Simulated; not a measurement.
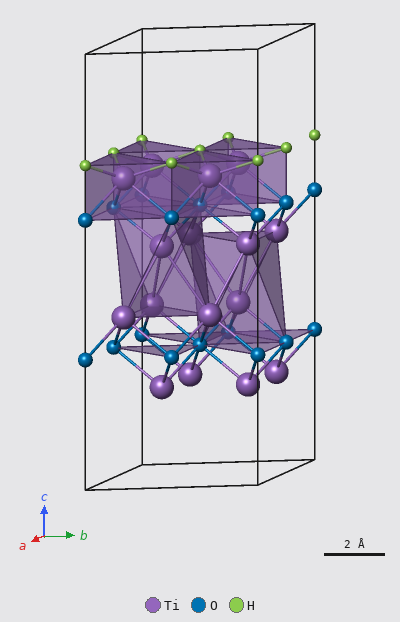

*The input geometry (polyhedral view of the 2 × 2 repeat of the cell, with the vacuum cut short, seen slightly off an axis; polyhedra are completed across the faces of the cell). An atom can appear more than once, as a periodic image.*

# Run report: Ti$_{4}$HO$_{2}$, geometry relaxation (part 1 of 2)

Ti$_{4}$HO$_{2}$ (slab, 7 atoms in the cell), computed with DFT PBE, scalar-relativistic, plane waves, PAW, PAW set soft_1, no spin polarisation.

The structure derives from an entry of the Crystallography Open Database. The input holds or restrains some coordinates. Forces given for the steps count only the free coordinates.

## The input
```yaml
crystal:
  lattice:
    - [2.9788563649, 0.0, 0.0]
    - [-1.4894281825, 2.5797652862, 0.0]
    - [0.0, 0.0, 22.8294033475]
  atoms:
    - { symbol: Ti, position: [0.3333333333, 0.6666666667, 0.1752126387] }
    - { symbol: O, position: [0.0, 0.0, 0.2312502664] }
    - { symbol: Ti, position: [0.6666666667, 0.3333333333, 0.2872878942] }
    - { symbol: Ti, position: [0.3333333333, 0.6666666667, 0.3868265946] }
    - { symbol: O, position: [0.0, 0.0, 0.4408221888] }
    - { symbol: Ti, position: [0.6666666667, 0.3333333333, 0.4962636638] }
    - { symbol: H, position: [1.0, 1.0, 0.5229643839] }
basis:
  ecutwfc: 420
kpoints:
  mp_grid: { grid: [9, 9, 1] }
hamiltonian:
  xc: pbe
  pseudopotentials: { kind: paw, paw: { folder: soft_1 } }
scf:
  occupations: { method: gaussian, width: 0.1 }
output:
  forces: true
  eigenvalues: true
relax:
  adjacent_minimum: "off"
  f_tol: 0.025
  max_steps: 16
  constraints: [{ sites: [0, 1, 2, 3, 4, 5] }, { sites: [6], fix: xy }]
efield:
  axis: 3
  dipole_correction: true
  ramp_width: 0.04
```

Hardware: 2 threads of Arm Neoverse N1, 98 GiB of memory available, shared host.

Launch command:
```bash
dft run input.yaml --threads 2 --pin off --max-ram 6144MiB --backend cpu --events-out ev --progress --plain --runs-dir out
```

## Log
```
Engine: dft, aarch64-unknown-linux-gnu
Pseudopotentials: kind: paw
Pseudopotential: Ti, paw, valence charge 12, recommended cutoff 420 eV (normal), [file]
Pseudopotential: O, paw, valence charge 6, recommended cutoff 420 eV (normal), [file]
Pseudopotential: H, paw, valence charge 1, recommended cutoff 420 eV (normal), [file]
Functional definition: PBE
  parameter kappa = 0.804
  parameter beta = 0.06672455060314922
  exchange = pbe_x(kappa = kappa, mu = beta*pi^2/3)
  correlation = pbe_c(beta = beta)
Crystal: 7 atoms, lattice volume = 175.438 Å³
Basis set: ecut = 420 eV, 3341 PW (Γ), exchange–correlation on 40×40×320 points (8 copies of the dense FFT grid, shifted against one another)
Bands: 38, of which v1, the nominal top of the filled ones, is band 31 counted from 1 (30 counted from 0)
Symmetry: 6 space group operations
Space group: P3m1 (ITA 156), of the structure as read, at distance tolerance 5.6e-5 Å
k-points: 12 of 81 (time reversal used)
Non-local potential: Ti, projectors of the file, l = 0: 3, l = 1: 2, l = 2: 3, l = 3: 1
Non-local potential: O, projectors of the file, l = 0: 2, l = 1: 2, l = 2: 1
Non-local potential: H, projectors of the file, l = 0: 2, l = 1: 1
PAW form: soft (Blöchl's): semilocal exchange-correlation on the pseudo side does not see the compensation charge
PAW one-centre angular grid: Ti, 590 points (default); XC on 64 Gauss nodes
PAW one-centre angular grid: O, 110 points (default); XC on 64 Gauss nodes
PAW one-centre angular grid: H, 110 points (default); XC on 64 Gauss nodes
Initial density: superposition of atomic densities (neutral atoms: chi_scale 0, normalization atom)
Initial wavefunctions: pseudopotential atomic-orbital guess
Functional: x = pbe(κ = 0.804, μ = 0.2195149727645171), c = pbe(β = 0.06672455060314922)
SCF iter   1: F=—  HF=-11157.651791 eV  |F-HF|=—  |Δ(HF+E_count)|=         —  Δρ=8.80e-2  dr2=5.41e1  ethr=3.10e-3  p=0.000 e·Å  D=1.66e-6 V/Å  ΔV_dip=-0.00 eV  dr2_dipole=1.14e1  V_vac-E_F(+/−)=7.37/7.37 eV  ⟨swp⟩=7.6  Hψ=2166  notcnv=0
efield: sawtooth ramp at fractional position 0.8291 (placed from the atoms, in the widest stretch of the axis that holds none; the zero of the levels goes with the place), width 0.0400; the density the first Hamiltonian is built on has a dipole p = 0.000 e·Å; the dipole correction subtracts the counter field D = 1.66e-6 V/Å, which shifts the + side's vacuum level by -0.00 eV against the − side's; the planar-averaged density in the ramp window peaks in size at 3.2e-6 e/Å³
preconditioner: auto → LDOS  [insulator: Δε(μ)=0.123 eV  Ē_g=6.870 eV  σ=0.100 eV  W_gap=0.61  n_scr=16 (ndim 8)  ℏωp=14.0 eV  f_vac=0.490  D(μ)=3.73/eV (n_scr^D=14)  ε∞_Penn≈5.2  β→1.0]
SCF iter   2: F=—  HF=-11155.568288 eV  |F-HF|=—  |Δ(HF+E_count)|=    2.08e0  Δρ=8.84e-2  dr2=5.45e1  ethr=3.10e-3  p=-0.003 e·Å  D=-3.60e-3 V/Å  ΔV_dip=0.08 eV  dr2_dipole=1.75e1  V_vac-E_F(+/−)=4.33/4.25 eV  ⟨swp⟩=4.8  Hψ=1349  notcnv=0  defer=15
SCF iter   3: F=—  HF=-11153.122943 eV  |F-HF|=—  |Δ(HF+E_count)|=    2.45e0  Δρ=1.28e-2  dr2=7.33e-1  ethr=3.10e-3  p=0.026 e·Å  D=2.71e-2 V/Å  ΔV_dip=-0.62 eV  dr2_dipole=8.32e-2  V_vac-E_F(+/−)=4.59/5.20 eV  ⟨swp⟩=4.1  Hψ=1123  notcnv=0  defer=17
SCF iter   4: F=—  HF=-11153.039065 eV  |F-HF|=—  |Δ(HF+E_count)|=   8.39e-2  Δρ=5.58e-3  dr2=2.28e-1  ethr=1.20e-3  p=0.031 e·Å  D=3.16e-2 V/Å  ΔV_dip=-0.72 eV  dr2_dipole=1.14e-1  V_vac-E_F(+/−)=4.31/5.03 eV  ⟨swp⟩=3.0  Hψ=807  notcnv=0  defer=17
SCF iter   5: F=—  HF=-11153.038265 eV  |F-HF|=—  |Δ(HF+E_count)|=   8.00e-4  Δρ=2.45e-3  dr2=1.30e-2  ethr=3.75e-4  p=0.040 e·Å  D=4.08e-2 V/Å  ΔV_dip=-0.93 eV  dr2_dipole=1.56e-3  V_vac-E_F(+/−)=3.91/4.84 eV  ⟨swp⟩=2.1  Hψ=606  notcnv=0  defer=17
SCF iter   6: F=—  HF=-11153.039336 eV  |F-HF|=—  |Δ(HF+E_count)|=   1.07e-3  Δρ=9.39e-4  dr2=2.40e-3  ethr=2.13e-5  p=0.038 e·Å  D=3.92e-2 V/Å  ΔV_dip=-0.90 eV  dr2_dipole=6.99e-4  V_vac-E_F(+/−)=3.93/4.83 eV  ⟨swp⟩=3.0  Hψ=875  notcnv=0  defer=17
SCF iter   7: F=—  HF=-11153.040044 eV  |F-HF|=—  |Δ(HF+E_count)|=   7.07e-4  Δρ=5.55e-4  dr2=2.36e-3  ethr=3.94e-6  p=0.037 e·Å  D=3.85e-2 V/Å  ΔV_dip=-0.88 eV  dr2_dipole=9.88e-4  V_vac-E_F(+/−)=3.90/4.78 eV  ⟨swp⟩=2.0  Hψ=513  notcnv=0  defer=17
SCF iter   8: F=—  HF=-11153.040211 eV  |F-HF|=—  |Δ(HF+E_count)|=   1.67e-4  Δρ=2.97e-4  dr2=2.64e-4  ethr=3.87e-6  p=0.037 e·Å  D=3.84e-2 V/Å  ΔV_dip=-0.88 eV  dr2_dipole=6.19e-5  V_vac-E_F(+/−)=3.88/4.76 eV  ⟨swp⟩=1.2  Hψ=443  notcnv=0  defer=17
SCF iter   9: F=—  HF=-11153.040263 eV  |F-HF|=—  |Δ(HF+E_count)|=   5.26e-5  Δρ=9.35e-5  dr2=1.99e-5  ethr=4.32e-7  p=0.037 e·Å  D=3.83e-2 V/Å  ΔV_dip=-0.87 eV  dr2_dipole=9.07e-6  V_vac-E_F(+/−)=3.87/4.75 eV  ⟨swp⟩=1.9  Hψ=484  notcnv=0  defer=17
SCF iter  10: F=-11153.040273 eV  HF=-11153.040273 eV  |F-HF|=2.28e-7  |Δ(HF+E_count)|=   9.73e-6  Δρ=3.90e-5  dr2=3.19e-6  ethr=2.56e-8  p=0.037 e·Å  D=3.81e-2 V/Å  ΔV_dip=-0.87 eV  dr2_dipole=1.57e-7  V_vac-E_F(+/−)=3.87/4.74 eV  ⟨swp⟩=15.3  Hψ=2352  notcnv=0
SCF 1 converged in 10 iterations: F = -11153.040273 eV  dr2 = 3.19e-6
  greatest PAW one-centre occupation: 0.999 electrons in one spin orbital (limit 2), on the Ti atom at site 2 (counted from 0), in its partial waves of l = 0
relax step   1: F+E_penalty+E_count = -11153.04027325 eV  Δ(F+E_penalty+E_count) = +0.000e0 eV  max|allowed force component| = 2.458e0 eV/Å  Δτ_max = 0.0000 Å  (10 SCF iters, dr2 threshold 1.56e-5 eV, accepted)
Initial density: handed on by an earlier stage of this run
Initial wavefunctions: those handed on with the density
iter 1 solved again at ethr=9.34e-4 eV; its pass at ethr=3.10e-3 eV (dr2=5.70e-1 eV) is discarded
SCF iter   1: F=—  HF=-11153.430644 eV  |F-HF|=—  |Δ(HF+E_count)|=         —  Δρ=8.07e-3  dr2=5.01e-1  ethr=9.34e-4  p=0.037 e·Å  D=3.81e-2 V/Å  ΔV_dip=-0.87 eV  dr2_dipole=1.99e-1  V_vac-E_F(+/−)=3.85/4.71 eV  ⟨swp⟩=1.2  Hψ=1415  notcnv=0  defer=16
efield: sawtooth ramp at fractional position 0.8291 (handed on by an earlier solve), width 0.0400; the density the first Hamiltonian is built on has a dipole p = 0.037 e·Å; the dipole correction subtracts the counter field D = 3.81e-2 V/Å, which shifts the + side's vacuum level by -0.87 eV against the − side's; the planar-averaged density in the ramp window peaks in size at 1.9e-6 e/Å³
preconditioner: auto → LDOS  [metal: Δε(μ)=0.041 eV  Ē_g=7.733 eV  σ=0.100 eV  W_gap=0.22  n_scr=16 (ndim 8)  ℏωp=15.1 eV  f_vac=0.508  D(μ)=7.25/eV (n_scr^D=72)  β→1.0]
SCF iter   2: F=—  HF=-11153.412513 eV  |F-HF|=—  |Δ(HF+E_count)|=   1.81e-2  Δρ=1.91e-3  dr2=5.90e-2  ethr=8.21e-4  p=0.032 e·Å  D=3.34e-2 V/Å  ΔV_dip=-0.76 eV  dr2_dipole=3.05e-2  V_vac-E_F(+/−)=3.97/4.73 eV  ⟨swp⟩=2.0  Hψ=541  notcnv=0  defer=16
SCF iter   3: F=—  HF=-11153.413301 eV  |F-HF|=—  |Δ(HF+E_count)|=   7.89e-4  Δρ=1.09e-3  dr2=3.79e-3  ethr=9.67e-5  p=0.033 e·Å  D=3.38e-2 V/Å  ΔV_dip=-0.77 eV  dr2_dipole=1.43e-3  V_vac-E_F(+/−)=3.96/4.73 eV  ⟨swp⟩=2.0  Hψ=530  notcnv=0  defer=16
SCF iter   4: F=—  HF=-11153.412675 eV  |F-HF|=—  |Δ(HF+E_count)|=   6.26e-4  Δρ=2.17e-4  dr2=2.58e-4  ethr=6.21e-6  p=0.032 e·Å  D=3.28e-2 V/Å  ΔV_dip=-0.75 eV  dr2_dipole=3.51e-5  V_vac-E_F(+/−)=3.98/4.73 eV  ⟨swp⟩=2.1  Hψ=755  notcnv=0  defer=16
SCF iter   5: F=-11153.412640 eV  HF=-11153.412654 eV  |F-HF|=1.40e-5  |Δ(HF+E_count)|=   2.14e-5  Δρ=6.63e-5  dr2=2.09e-5  ethr=1.64e-7  p=0.031 e·Å  D=3.24e-2 V/Å  ΔV_dip=-0.74 eV  dr2_dipole=3.55e-8  V_vac-E_F(+/−)=3.99/4.73 eV  ⟨swp⟩=11.2  Hψ=2442  notcnv=0
SCF 2 converged in 5 iterations: F = -11153.412640 eV  dr2 = 2.09e-5
relax step   2: F+E_penalty+E_count = -11153.41263954 eV  Δ(F+E_penalty+E_count) = -3.724e-1 eV  max|allowed force component| = 1.368e0 eV/Å  Δτ_max = 0.1950 Å  (5 SCF iters, dr2 threshold 1.00e-4 eV, accepted)
iter 1 solved again at ethr=9.45e-4 eV; its pass at ethr=3.10e-3 eV (dr2=5.77e-1 eV) is discarded
SCF iter   1: F=—  HF=-11153.597188 eV  |F-HF|=—  |Δ(HF+E_count)|=         —  Δρ=7.60e-3  dr2=5.20e-1  ethr=9.45e-4  p=0.031 e·Å  D=3.24e-2 V/Å  ΔV_dip=-0.74 eV  dr2_dipole=1.99e-1  V_vac-E_F(+/−)=3.96/4.70 eV  ⟨swp⟩=1.1  Hψ=1378  notcnv=0  defer=16
efield: sawtooth ramp at fractional position 0.8291 (handed on by an earlier solve), width 0.0400; the density the first Hamiltonian is built on has a dipole p = 0.031 e·Å; the dipole correction subtracts the counter field D = 3.24e-2 V/Å, which shifts the + side's vacuum level by -0.74 eV against the − side's; the planar-averaged density in the ramp window peaks in size at 3.3e-6 e/Å³
preconditioner: auto → LDOS  [metal: Δε(μ)=0.007 eV  Ē_g=7.737 eV  σ=0.100 eV  W_gap=0.04  n_scr=16 (ndim 8)  ℏωp=15.1 eV  f_vac=0.504  D(μ)=7.08/eV (n_scr^D=72)  β→1.0]
SCF iter   2: F=—  HF=-11153.577381 eV  |F-HF|=—  |Δ(HF+E_count)|=   1.98e-2  Δρ=1.92e-3  dr2=5.42e-2  ethr=8.52e-4  p=0.021 e·Å  D=2.15e-2 V/Å  ΔV_dip=-0.49 eV  dr2_dipole=2.80e-2  V_vac-E_F(+/−)=4.23/4.72 eV  ⟨swp⟩=2.0  Hψ=518  notcnv=0  defer=16
SCF iter   3: F=—  HF=-11153.578148 eV  |F-HF|=—  |Δ(HF+E_count)|=   7.67e-4  Δρ=1.09e-3  dr2=6.93e-3  ethr=8.89e-5  p=0.022 e·Å  D=2.24e-2 V/Å  ΔV_dip=-0.51 eV  dr2_dipole=3.65e-3  V_vac-E_F(+/−)=4.21/4.72 eV  ⟨swp⟩=2.0  Hψ=538  notcnv=0  defer=16
SCF iter   4: F=—  HF=-11153.577618 eV  |F-HF|=—  |Δ(HF+E_count)|=   5.30e-4  Δρ=1.68e-4  dr2=1.72e-4  ethr=1.14e-5  p=0.021 e·Å  D=2.16e-2 V/Å  ΔV_dip=-0.49 eV  dr2_dipole=9.57e-5  V_vac-E_F(+/−)=4.23/4.72 eV  ⟨swp⟩=2.0  Hψ=547  notcnv=0  defer=16
SCF iter   5: F=-11153.577556 eV  HF=-11153.577603 eV  |F-HF|=4.69e-5  |Δ(HF+E_count)|=   1.52e-5  Δρ=8.92e-5  dr2=3.91e-5  ethr=1.64e-7  p=0.021 e·Å  D=2.12e-2 V/Å  ΔV_dip=-0.48 eV  dr2_dipole=1.53e-5  V_vac-E_F(+/−)=4.24/4.72 eV  ⟨swp⟩=10.5  Hψ=2434  notcnv=0
SCF 3 converged in 5 iterations: F = -11153.577556 eV  dr2 = 3.91e-5
relax step   3: F+E_penalty+E_count = -11153.57755605 eV  Δ(F+E_penalty+E_count) = -1.649e-1 eV  max|allowed force component| = 3.454e-1 eV/Å  Δτ_max = 0.1950 Å  (5 SCF iters, dr2 threshold 1.00e-4 eV, accepted)
SCF iter   1: F=—  HF=-11153.592810 eV  |F-HF|=—  |Δ(HF+E_count)|=         —  Δρ=2.94e-3  dr2=8.08e-2  ethr=1.43e-3  p=0.021 e·Å  D=2.12e-2 V/Å  ΔV_dip=-0.48 eV  dr2_dipole=3.06e-2  V_vac-E_F(+/−)=4.23/4.71 eV  ⟨swp⟩=2.0  Hψ=736  notcnv=0  defer=3
efield: sawtooth ramp at fractional position 0.8291 (handed on by an earlier solve), width 0.0400; the density the first Hamiltonian is built on has a dipole p = 0.021 e·Å; the dipole correction subtracts the counter field D = 2.12e-2 V/Å, which shifts the + side's vacuum level by -0.48 eV against the − side's; the planar-averaged density in the ramp window peaks in size at 2.4e-6 e/Å³
preconditioner: auto → LDOS  [metal: Δε(μ)=0.016 eV  Ē_g=7.713 eV  σ=0.100 eV  W_gap=0.09  n_scr=16 (ndim 8)  ℏωp=15.1 eV  f_vac=0.502  D(μ)=7.24/eV (n_scr^D=72)  β→1.0]
SCF iter   2: F=—  HF=-11153.589528 eV  |F-HF|=—  |Δ(HF+E_count)|=   3.28e-3  Δρ=7.64e-4  dr2=6.46e-3  ethr=1.32e-4  p=0.016 e·Å  D=1.67e-2 V/Å  ΔV_dip=-0.38 eV  dr2_dipole=2.97e-3  V_vac-E_F(+/−)=4.34/4.72 eV  ⟨swp⟩=2.0  Hψ=576  notcnv=0  defer=4
SCF iter   3: F=—  HF=-11153.589600 eV  |F-HF|=—  |Δ(HF+E_count)|=   7.18e-5  Δρ=4.38e-4  dr2=8.35e-4  ethr=1.06e-5  p=0.016 e·Å  D=1.62e-2 V/Å  ΔV_dip=-0.37 eV  dr2_dipole=4.17e-4  V_vac-E_F(+/−)=4.35/4.72 eV  ⟨swp⟩=2.0  Hψ=561  notcnv=0  defer=4
SCF iter   4: F=—  HF=-11153.589523 eV  |F-HF|=—  |Δ(HF+E_count)|=   7.66e-5  Δρ=6.18e-5  dr2=1.50e-5  ethr=1.37e-6  p=0.015 e·Å  D=1.58e-2 V/Å  ΔV_dip=-0.36 eV  dr2_dipole=4.33e-6  V_vac-E_F(+/−)=4.36/4.72 eV  ⟨swp⟩=2.0  Hψ=547  notcnv=0  defer=4
SCF iter   5: F=-11153.589519 eV  HF=-11153.589522 eV  |F-HF|=2.84e-6  |Δ(HF+E_count)|=   1.03e-6  Δρ=3.86e-5  dr2=3.52e-6  ethr=1.25e-8  p=0.015 e·Å  D=1.56e-2 V/Å  ΔV_dip=-0.36 eV  dr2_dipole=6.86e-7  V_vac-E_F(+/−)=4.36/4.72 eV  ⟨swp⟩=12.2  Hψ=2371  notcnv=0
SCF 4 converged in 5 iterations: F = -11153.589519 eV  dr2 = 3.52e-6
relax step   4: F+E_penalty+E_count = -11153.58951935 eV  Δ(F+E_penalty+E_count) = -1.196e-2 eV  max|allowed force component| = 3.995e-2 eV/Å  Δτ_max = 0.0800 Å  (5 SCF iters, dr2 threshold 7.60e-6 eV, accepted)
SCF iter   1: F=—  HF=-11153.589730 eV  |F-HF|=—  |Δ(HF+E_count)|=         —  Δρ=3.09e-4  dr2=9.36e-4  ethr=1.64e-5  p=0.015 e·Å  D=1.56e-2 V/Å  ΔV_dip=-0.36 eV  dr2_dipole=3.87e-4  V_vac-E_F(+/−)=4.36/4.72 eV  ⟨swp⟩=1.5  Hψ=660  notcnv=0
efield: sawtooth ramp at fractional position 0.8291 (handed on by an earlier solve), width 0.0400; the density the first Hamiltonian is built on has a dipole p = 0.015 e·Å; the dipole correction subtracts the counter field D = 1.56e-2 V/Å, which shifts the + side's vacuum level by -0.36 eV against the − side's; the planar-averaged density in the ramp window peaks in size at 2.3e-6 e/Å³
preconditioner: auto → LDOS  [metal: Δε(μ)=0.027 eV  Ē_g=7.757 eV  σ=0.100 eV  W_gap=0.15  n_scr=16 (ndim 8)  ℏωp=15.1 eV  f_vac=0.502  D(μ)=7.33/eV (n_scr^D=72)  β→1.0]
SCF iter   2: F=—  HF=-11153.589687 eV  |F-HF|=—  |Δ(HF+E_count)|=   4.27e-5  Δρ=6.02e-5  dr2=3.42e-5  ethr=1.53e-6  p=0.015 e·Å  D=1.60e-2 V/Å  ΔV_dip=-0.36 eV  dr2_dipole=1.49e-5  V_vac-E_F(+/−)=4.35/4.72 eV  ⟨swp⟩=2.0  Hψ=579  notcnv=0
SCF iter   3: F=—  HF=-11153.589701 eV  |F-HF|=—  |Δ(HF+E_count)|=   1.38e-5  Δρ=3.09e-5  dr2=1.79e-6  ethr=5.61e-8  p=0.016 e·Å  D=1.60e-2 V/Å  ΔV_dip=-0.37 eV  dr2_dipole=3.39e-9  V_vac-E_F(+/−)=4.35/4.72 eV  ⟨swp⟩=2.1  Hψ=587  notcnv=0
SCF iter   4: F=—  HF=-11153.589701 eV  |F-HF|=—  |Δ(HF+E_count)|=   3.51e-7  Δρ=1.27e-5  dr2=5.93e-7  ethr=1.64e-10  p=0.016 e·Å  D=1.60e-2 V/Å  ΔV_dip=-0.37 eV  dr2_dipole=7.52e-8  V_vac-E_F(+/−)=4.35/4.72 eV  ⟨swp⟩=10.5  Hψ=2438  notcnv=0
SCF iter   5: F=—  HF=-11153.589701 eV  |F-HF|=—  |Δ(HF+E_count)|=   3.05e-9  Δρ=4.78e-6  dr2=1.32e-7  ethr=9.71e-10  p=0.016 e·Å  D=1.61e-2 V/Å  ΔV_dip=-0.37 eV  dr2_dipole=3.46e-8  V_vac-E_F(+/−)=4.35/4.72 eV  ⟨swp⟩=2.0  Hψ=623  notcnv=0
SCF iter   6: F=-11153.589701 eV  HF=-11153.589701 eV  |F-HF|=4.58e-10  |Δ(HF+E_count)|=   1.20e-8  Δρ=9.94e-7  dr2=4.09e-9  ethr=1.64e-10  p=0.016 e·Å  D=1.61e-2 V/Å  ΔV_dip=-0.37 eV  dr2_dipole=1.40e-11  V_vac-E_F(+/−)=4.35/4.72 eV  ⟨swp⟩=4.7  Hψ=1424  notcnv=0
SCF 5 converged in 6 iterations: F = -11153.589701 eV  dr2 = 4.09e-9
relax step   5: F+E_penalty+E_count = -11153.58970095 eV  Δ(F+E_penalty+E_count) = -1.816e-4 eV  max|allowed force component| = 6.624e-4 eV/Å  Δτ_max = 0.0089 Å  (6 SCF iters, accepted)
```

Run time: the PBE relaxation behind this (7 atoms in its input) took 43 s (wall time) on 2 threads of Arm Neoverse N1. The machine was shared with other jobs. The program was a development build.
